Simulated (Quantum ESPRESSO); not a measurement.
# The band structure of MoS₂

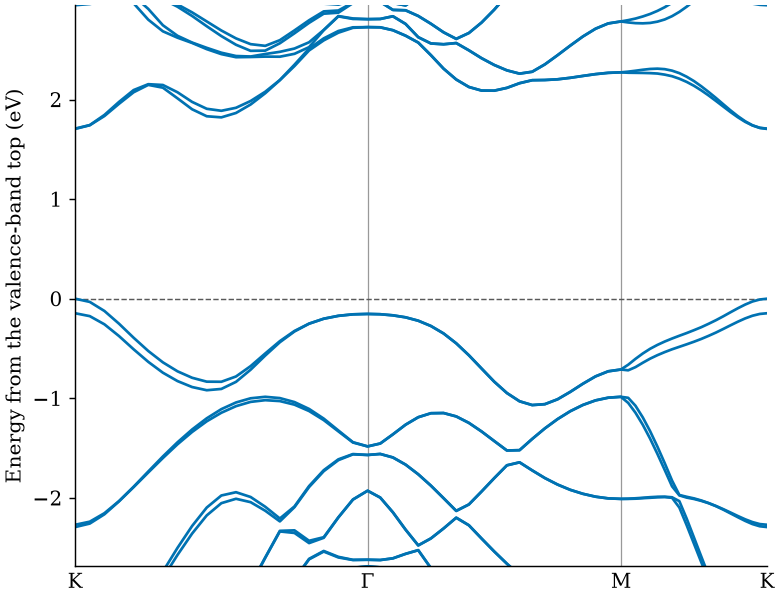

A single layer of MoS₂ with a hexagonal cell, 3.1 Å from its lowest to its highest nuclei, a = 3.153 Å in the plane. These bands were computed with PBE and spin–orbit coupling in Quantum ESPRESSO (a plane-wave cutoff of 1088 eV and 12 × 12 × 1 k-points). Zero is the top of the valence band.

Both band edges lie at K on this path. The smallest gap on the path, 1.71 eV, is a vertical one to within 0.01 eV. Gaps from PBE tend to fall short of measured ones, often by a third or more.

| point | highest filled (eV) | lowest empty (eV) | difference (eV) |
| --- | --- | --- | --- |
| K | 0.00 | 1.71 | 1.71 |
| Γ | −0.15 | 2.73 | 2.88 |
| M | −0.71 | 2.27 | 2.98 |

Wall times in the study that this comes from, which may hold more runs than are used here (Quantum ESPRESSO's pw.x, PBE, spin-orbit, MoS2, 3 atoms, cutoff 1088.5 eV), all on 8 MPI ranks of Arm Neoverse N1, shared host:

| run | k-mesh | wall time |
| --- | --- | --- |
| SCF | 12×12×1 | 3 min |
| bands at fixed density | – | 5 min |

Each time is that of one step. Some steps read the files of earlier runs, which need not all be listed here.

[This study's Quantum ESPRESSO runs used version 7.5.]
